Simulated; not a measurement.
# TiS₂: projected density of states

TiS₂ (space group P3̄m1, No. 164); a = 3.412 Å and c = 5.695 Å. Computed with PBE (a plane-wave cutoff of 420 eV and 12 × 12 × 6 k-points); the density of states was taken on 18 × 18 × 8 k-points. Zero is the Fermi level.

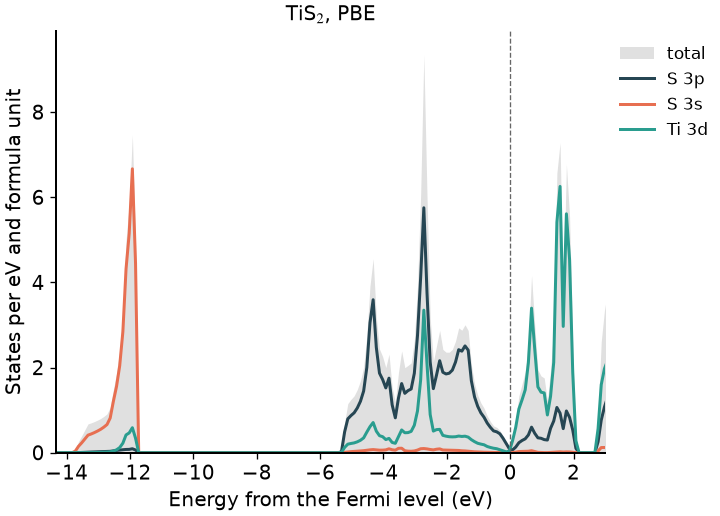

At the Fermi level the density of states is 0.18 states per eV and formula unit, a mix of Ti 3d (52 %) and S 3p (45 %). The Fermi level lies at a dip of the curve, which within 1.5 eV rises to 3.0 below and 6.6 above. From the Fermi level filled states run without a break down to −5.3 eV; the lowest 1 eV of this range is mostly S 3p (74 %) with Ti 3d (17 %). The tallest filled peak in the plot stands near −2.7 eV and is mainly S 3p (66 %) with Ti 3d (31 %).

Counted by oxidation states this would be a semiconductor: PBE makes gaps too small and may have closed this one.

Run time: 15 s on 2 threads of Intel Xeon Platinum 8488C (Sapphire Rapids), shared host (SCF, bands and DOS, PBE, TiS2, 3 atoms, k-mesh 12×12×6, cutoff 420 eV, dense mesh 18×18×8).
